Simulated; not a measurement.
Single-point calculation, with input and output: ZrS₃

- system: ZrS₃ (P2₁/m, 8 atoms in the cell)
- method: DFT, r2SCAN, plane waves, PAW, spin-polarised

The structure derives from a Materials Project entry. Figures and captions count atoms from 1; the log counts them from 0 in places.

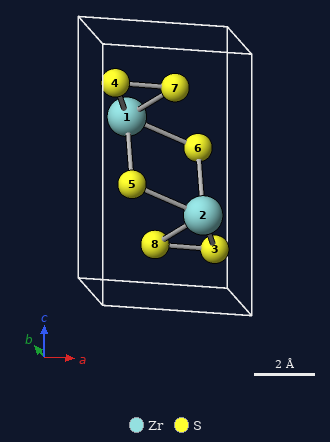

Figure 1. The structure (ball-and-stick view of the cell of the calculation, seen slightly off an axis; atoms are numbered from 1 in the order of the input). Near neighbours in the crystal (not all of them lie inside the picture): Zr has 8 S at 2.61 to 2.73 Å; S has 1 S at 2.07 Å and 2 Zr at 2.61 to 2.62 Å; S has 4 Zr at 2.61 to 2.73 Å.

**The input**
```yaml
crystal:
  lattice:
    - [5.1528422624, 0.0, 0.0056804793]
    - [0.0, 3.6384455147, 0.0]
    - [-1.1723261544, 0.0, 8.9763446092]
  atoms:
    - { symbol: Zr, position: [0.2846219841, 0.75, 0.6539084838] }
    - { symbol: Zr, position: [0.7153780159, 0.25, 0.3460915162] }
    - { symbol: S, position: [0.8742003892, 0.75, 0.1702742714] }
    - { symbol: S, position: [0.1257996108, 0.25, 0.8297257286] }
    - { symbol: S, position: [0.2375825414, 0.25, 0.4459374404] }
    - { symbol: S, position: [0.7624174586, 0.75, 0.5540625596] }
    - { symbol: S, position: [0.5262216559, 0.25, 0.8271854467] }
    - { symbol: S, position: [0.4737783441, 0.75, 0.1728145533] }
basis:
  ecutwfc: 500
kpoints:
  mp_grid: { grid: [6, 8, 4] }
hamiltonian:
  xc: r2scan
scf:
  occupations: { method: gaussian, width: 0.02 }
  mixing: { preconditioner: ldos, algorithm: anderson, beta: 0.5 }
output:
  forces: true
  eigenvalues: true
  stress: true
magnetization:
  spin_polarized: true
```

Machine: 2 threads of Arm Neoverse V2, 24 GiB of memory available, shared host.

Run as:
```bash
dft run input.yaml --threads 2 --pin off --max-ram 5120MiB --backend cpu --events-out ev --progress --plain --runs-dir out
```

**Output**
```
band count auto-derived: 40 (N_el = 60.0; filled up to band 30; 38 by the electrons, moments and atoms)
Engine: dft, aarch64-unknown-linux-gnu
Pseudopotentials: kind: paw
Pseudopotential: Zr, paw, valence charge 12, recommended cutoff 500 eV (meta_gga), Zr.paw
Pseudopotential: S, paw, valence charge 6, recommended cutoff 500 eV (meta_gga), S.paw
Functional definition: r2SCAN
  parameter k0 = 0.174
  parameter k1 = 0.065
  parameter a1 = 4.9479
  exchange = r2scan_x(k0 = k0, k1 = k1, a1 = a1)
  correlation = r2scan_c
Crystal: 8 atoms, lattice volume = 168.316 Å³
Basis set: ecut = 500 eV, 4283 PW (Γ), exchange–correlation on 160×108×288 points (64 copies of the dense FFT grid, shifted against one another)
Bands: 40, of which v1, the nominal top of the filled ones, is band 30 counted from 1 (29 counted from 0)
Symmetry: 4 space group operations
Space group: P21/m (ITA 11), of the structure as read, at distance tolerance 5.5e-5 Å
k-points: 70 of 192
Non-local potential: Zr, projectors of the file, l = 0: 3, l = 1: 2, l = 2: 2, l = 3: 2
Non-local potential: S, projectors of the file, l = 0: 2, l = 1: 2, l = 2: 2
PAW form: soft (Blöchl's): semilocal exchange-correlation on the pseudo side does not see the compensation charge
PAW frozen core: Zr, regenerated for the run's functional (the file was generated under x = pbe(κ = 0.804, μ = 0.2195149727645171), c = pbe(β = 0.06672455060314922))
PAW frozen core: S, regenerated for the run's functional (the file was generated under x = pbe(κ = 0.804, μ = 0.2195149727645171), c = pbe(β = 0.06672455060314922))
PAW one-centre angular grid: Zr, 590 points (default); XC on 160 Gauss nodes
PAW one-centre angular grid: S, 302 points (default); XC on 160 Gauss nodes
Initial density: superposition of atomic densities (chi_scale 0.1, normalization cell, long waves kept (reshape's long-wave potential 0.61 eV rms))
Initial wavefunctions: pseudopotential atomic-orbital guess
Functional: x = r2scan, c = r2scan; τ floored in thin density (d = 2e-4 eV/Å³)
spin=Collinear: LDOS preconditioning applied to the charge; magnetization (m = ρ↑ − ρ↓) channel mixes plain (no charge-response kernel on spin).
SCF iter   1: F=—  HF=-13842.245310 eV  |F-HF|=—  |Δ(HF+E_count)|=         —  Δρ=3.59e-2 (↑3.59e-2 ↓3.59e-2)  dr2=5.19e1  dr2_τ=1.84e-1  dr2_m=0.00e0  M=0.000 μB ∫|m|=0.000 μB  β_m=0.50  ethr=3.10e-3  ⟨swp⟩=6.2  Hψ=12293  notcnv=0
SCF iter   2: F=—  HF=-13836.651001 eV  |F-HF|=—  |Δ(HF+E_count)|=    5.59e0  Δρ=1.48e-2 (↑1.48e-2 ↓1.48e-2)  dr2=3.33e0  dr2_τ=1.77e-1  dr2_m=0.00e0  M=0.000 μB ∫|m|=0.000 μB  β_m=0.50  ethr=3.10e-3  ⟨swp⟩=5.1  Hψ=8184  notcnv=0  defer=257  κ⁻¹=1.0e0(r=1)
SCF iter   3: F=—  HF=-13833.693493 eV  |F-HF|=—  |Δ(HF+E_count)|=    2.96e0  Δρ=1.25e-2 (↑1.25e-2 ↓1.00e-2)  dr2=2.82e-1  dr2_τ=1.46e-2  dr2_m=1.37e-1  M=2.137 μB ∫|m|=2.138 μB  ethr=3.10e-3  ⟨swp⟩=3.4  Hψ=5049  notcnv=0  defer=219
Mixer restart at iter 3: flushing history
SCF iter   4: F=—  HF=-13836.096227 eV  |F-HF|=—  |Δ(HF+E_count)|=         —  Δρ=1.15e-2 (↑1.08e-2 ↓1.15e-2)  dr2=3.72e-1  dr2_τ=1.40e-2  dr2_m=1.24e-1  M=0.000 μB ∫|m|=0.214 μB  β_m=0.50  ethr=4.70e-4  ⟨swp⟩=4.1  Hψ=14087  notcnv=0  defer=399
SCF iter   5: F=—  HF=-13836.311180 eV  |F-HF|=—  |Δ(HF+E_count)|=   2.15e-1  Δρ=6.53e-3 (↑6.53e-3 ↓6.53e-3)  dr2=5.79e-1  dr2_τ=5.80e-3  dr2_m=3.40e-2  M=0.000 μB ∫|m|=0.133 μB  β_m=0.50  ethr=4.70e-4  ⟨swp⟩=3.7  Hψ=11618  notcnv=0  defer=458  κ⁻¹=1.0e0(r=1)
Mixer restart at iter 5: flushing history
SCF iter   6: F=—  HF=-13836.299600 eV  |F-HF|=—  |Δ(HF+E_count)|=         —  Δρ=2.44e-3 (↑2.44e-3 ↓2.44e-3)  dr2=5.23e-2  dr2_τ=2.57e-4  dr2_m=0.00e0  M=0.000 μB ∫|m|=0.000 μB  β_m=0.50  ethr=4.70e-4  ⟨swp⟩=6.6  Hψ=9120  notcnv=0  defer=151
SCF iter   7: F=—  HF=-13836.317840 eV  |F-HF|=—  |Δ(HF+E_count)|=   1.82e-2  Δρ=1.92e-3 (↑1.92e-3 ↓1.92e-3)  dr2=1.18e-1  dr2_τ=8.24e-4  dr2_m=0.00e0  M=0.000 μB ∫|m|=0.000 μB  β_m=0.50  ethr=8.72e-5  ⟨swp⟩=3.2  Hψ=5381  notcnv=0  defer=246  κ⁻¹=1.0e0(r=1)
SCF iter   8: F=—  HF=-13836.300034 eV  |F-HF|=—  |Δ(HF+E_count)|=   1.78e-2  Δρ=9.42e-4 (↑9.42e-4 ↓9.42e-4)  dr2=3.80e-3  dr2_τ=3.33e-5  dr2_m=0.00e0  M=0.000 μB ∫|m|=0.000 μB  β_m=0.50  ethr=8.72e-5  ⟨swp⟩=3.2  Hψ=4620  notcnv=0  defer=246  κ⁻¹=3.9e-2(r=2)
SCF iter   9: F=—  HF=-13836.301417 eV  |F-HF|=—  |Δ(HF+E_count)|=   1.38e-3  Δρ=1.54e-4 (↑1.54e-4 ↓1.54e-4)  dr2=2.11e-4  dr2_τ=4.63e-6  dr2_m=0.00e0  M=0.000 μB ∫|m|=0.000 μB  β_m=0.50  ethr=6.34e-6  ⟨swp⟩=2.2  Hψ=4270  notcnv=0  defer=246  κ⁻¹=2.6e-3(r=3)
SCF iter  10: F=—  HF=-13836.301412 eV  |F-HF|=—  |Δ(HF+E_count)|=   4.57e-6  Δρ=5.11e-5 (↑5.11e-5 ↓5.11e-5)  dr2=9.33e-6  dr2_τ=1.89e-7  dr2_m=0.00e0  M=0.000 μB ∫|m|=0.000 μB  β_m=0.50  ethr=3.51e-7  ⟨swp⟩=2.0  Hψ=3893  notcnv=0  defer=246  κ⁻¹=1.8e-4(r=4)
SCF iter  11: F=—  HF=-13836.301515 eV  |F-HF|=—  |Δ(HF+E_count)|=   1.03e-4  Δρ=1.05e-5 (↑1.05e-5 ↓1.05e-5)  dr2=3.58e-7  dr2_τ=1.14e-8  dr2_m=0.00e0  M=0.000 μB ∫|m|=0.000 μB  β_m=0.50  ethr=1.55e-8  ⟨swp⟩=2.0  Hψ=4741  notcnv=0  defer=246  κ⁻¹=4.9e-6(r=5)
SCF iter  12: F=-13836.301516 eV  HF=-13836.301516 eV  |F-HF|=5.16e-8  |Δ(HF+E_count)|=   3.46e-7  Δρ=4.16e-6 (↑4.16e-6 ↓4.16e-6)  dr2=4.57e-8  dr2_τ=1.46e-9  dr2_m=0.00e0  M=0.000 μB ∫|m|=0.000 μB  ethr=1.67e-10  ⟨swp⟩=10.1  Hψ=13427  notcnv=0
SCF 1 converged in 12 iterations: F = -13836.301516 eV  dr2 = 4.57e-8
  greatest PAW one-centre occupation: 0.988 electrons in one spin orbital (limit 2), on the Zr atom at site 1 (counted from 0), in its partial waves of l = 0
```

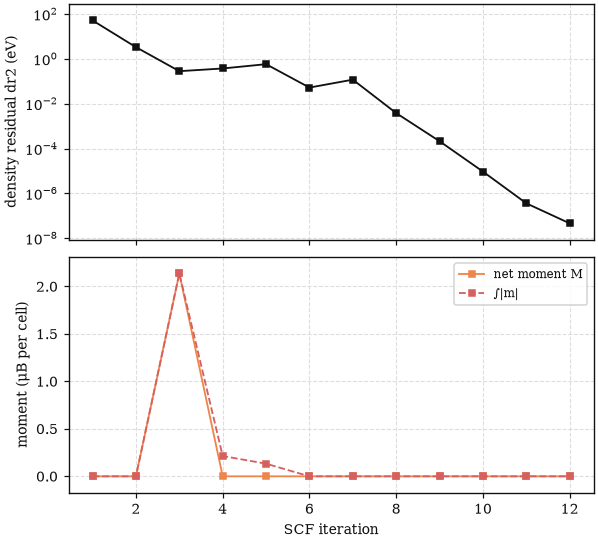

Figure 2. Convergence of the self-consistent field: density residual dr2 and magnetic moment against the SCF iteration. The residual comes down, with one marked jump up, by a factor of about 2.5, at step 7. The net moment starts and ends at 0.0 μB per cell, with excursions between 0.0 and 2.1 on the way, and ∫|m| falls to zero.

```
this state was not tested for a lower state beside it, because the mixer in use, unlike msr1, does not test its closes by its own steps (another_mixer; see scf.mixing.algorithm and scf.lower_state_search)
SCF converged after 12 iterations
Magnetization: 0.0000 μB (30.0000 up, 30.0000 down)
Absolute magnetization: 0.0000 μB (∫|ρ↑−ρ↓|)
Spin contamination: 0.0000 ħ² per cell (⟨S²⟩ above its minimum at these occupations)
Per-site moments (μB) at R_I (Å): [(0.0, 1.075319316306781), (0.0, 1.0753193163067807), (0.0, 0.852386552192127), (0.0, 0.852386552192127), (0.0, 1.075319316306781), (0.0, 1.0753193163067807), (0.0, 0.852386552192127), (0.0, 0.852386552192127)]
Free energy (F): -13836.301516 eV
Harris-Foulkes:  -13836.301516 eV  (|F-HF|=5.16e-8)
Internal energy: -13836.301516 eV  (E = F + TS)
E sigma→0 (E₀):  -13836.301516 eV
Fermi energy:    7.810521 eV
--- Per-component energies (eV) ---
  E_band       = -345.348747
  E_kinetic    = 1306.955689
  E_local      = -3003.945322  (includes V_loc(G=0)·N_el)
  E_nonlocal   = 325.428892
  E_hartree    = 1078.769378
  E_xc         = -864.751687
  E_vxc        = -992.550918  (∫ρ·V_xc dr)
  E_paw        = -9597.172729  (= ΣΔE_a)
  E_vpaw       = -190.025112  (= ΣTr[D̂ρ^β])
  E_aug_tail   = 0.000024  (compensation charges beyond the density's cutoff)
  E_vtau       = 51.248737  (kinetic-family band-sum trace: ∫τ·v_τ [+ j·A + Jᵃ·Aᵃ] dr)
  E_ewald      = -3080.597675
  E_core_change = -0.988084  (= ΣΔE_core)
  E_smearing   = -0.000000  (= −TS)
  E_closure    = 0.000000  (closes the sum)
  Σ components = -13836.301516   (vs F -13836.301516, Δ=0.00e0)
--- Forces (eV/Å), atoms counted from 1 ---
  atom   1  Zr    -0.00205182    -0.00000000     0.00089332
  atom   2  Zr     0.00205182     0.00000000    -0.00089332
  atom   3  S     -0.00042942     0.00000000     0.00057756
  atom   4  S      0.00042942    -0.00000000    -0.00057756
  atom   5  S      0.00068881    -0.00000000     0.00046120
  atom   6  S     -0.00068881     0.00000000    -0.00046120
  atom   7  S      0.00154846     0.00000000     0.00002561
  atom   8  S     -0.00154846    -0.00000000    -0.00002561
  max |Σ_I F_I| component: 4.34e-19 eV/Å
--- Stress (GPa, compression-positive) ---
        0.910613       0.000000       0.006185
        0.000000       0.903680      -0.000000
        0.006183      -0.000000       0.904718
  P = ⅓ Tr σ = 0.9063 GPa (9.063 kbar)
--- Band table (eV; the first three rows and the last of 140) ---
  k-point 0 ↑: bands = ["-43.1905", "-43.1871", "-20.6534", "-20.6084", "-20.4955", "-20.4843", "-20.4348", "-20.4056", "-8.5339", "-8.2479", "-5.8037", "-4.6640", "-3.2979", "-3.2674", "1.2826", "1.6067", "2.5492", "2.6720", "2.7566", "3.4296", "3.6092", "4.7079", "5.0720", "6.0944", "6.6345", "6.6395", "6.6833", "6.7646", "6.9442", "7.0438", "8.6208", "9.0344", "10.8051", "10.8533", "11.2885", "11.5235", "11.5598", "11.6355", "11.6687", "12.2139"]
  k-point 1 ↑: bands = ["-43.1905", "-43.1871", "-20.6533", "-20.6085", "-20.4955", "-20.4843", "-20.4348", "-20.4056", "-8.5023", "-8.2863", "-5.7929", "-4.6639", "-3.2996", "-3.2656", "1.3411", "1.6144", "2.0298", "2.7452", "3.2229", "3.4398", "3.5907", "4.7743", "5.0994", "5.9217", "6.5357", "6.6456", "6.7576", "6.7828", "6.9127", "7.0200", "8.5769", "9.0891", "10.7982", "10.8652", "11.2423", "11.5259", "11.5380", "11.5525", "11.6842", "12.4140"]
  k-point 2 ↑: bands = ["-43.1905", "-43.1871", "-20.6532", "-20.6086", "-20.4955", "-20.4843", "-20.4348", "-20.4056", "-8.4520", "-8.3433", "-5.7821", "-4.6639", "-3.3011", "-3.2640", "1.4768", "1.5925", "1.7300", "2.7455", "3.4529", "3.4940", "3.5694", "4.9089", "5.1273", "5.6657", "6.5190", "6.6539", "6.7471", "6.8086", "6.8818", "7.0033", "8.5483", "9.1289", "10.7896", "10.8771", "11.2171", "11.4598", "11.5290", "11.5356", "11.7038", "12.5872"]
  k-point 69 ↓: bands = ["-43.1769", "-43.1769", "-20.7216", "-20.7216", "-20.5747", "-20.5747", "-20.4037", "-20.4037", "-7.9349", "-7.9349", "-4.8616", "-4.8616", "-3.8635", "-3.8635", "1.9861", "1.9861", "3.2707", "3.2707", "3.7472", "3.7472", "3.9421", "3.9421", "4.1631", "4.1631", "5.1786", "5.1786", "5.5745", "5.5745", "6.1064", "6.1064", "9.3130", "9.3130", "10.7186", "10.7186", "10.9818", "10.9818", "11.6453", "11.6453", "12.3651", "12.3651"]
```

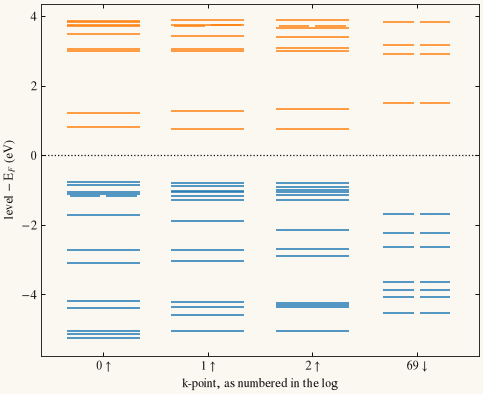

Figure 3. Kohn–Sham levels near the Fermi level (dotted) at the few k-points that the log prints; levels within 0.02 eV of each other stand side by side. Among these points the highest filled and lowest empty levels are 1.50 eV apart; the gap on the full mesh, 1.48 eV, has an edge at a point that isn't printed.

**Summary**

```csv
quantity,value
outcome,converged
space group (tolerance 0.01 Å),P2₁/m (11)
electrons treated,60
free energy,−13836.3015 eV
Fermi energy,7.811 eV
gap on the k-point mesh,1.48 eV
net moment of the cell,0.00 μB
integrated absolute moment,0.00 μB
pressure,0.91 GPa
largest force (length of the vector),0.002 eV/Å
wall time,45 s (CPU time 84 s)
peak memory,1.2 GiB
```

**Notes**

Settings chosen away from the usual ones: magnetization set to {"spin_polarized": true}; scf.mixing.preconditioner set to ldos; scf.mixing.algorithm set to anderson; scf.mixing.beta set to 0.5. The program warns: spin is on but no starting moments are given; the state was not tested for a lower one.
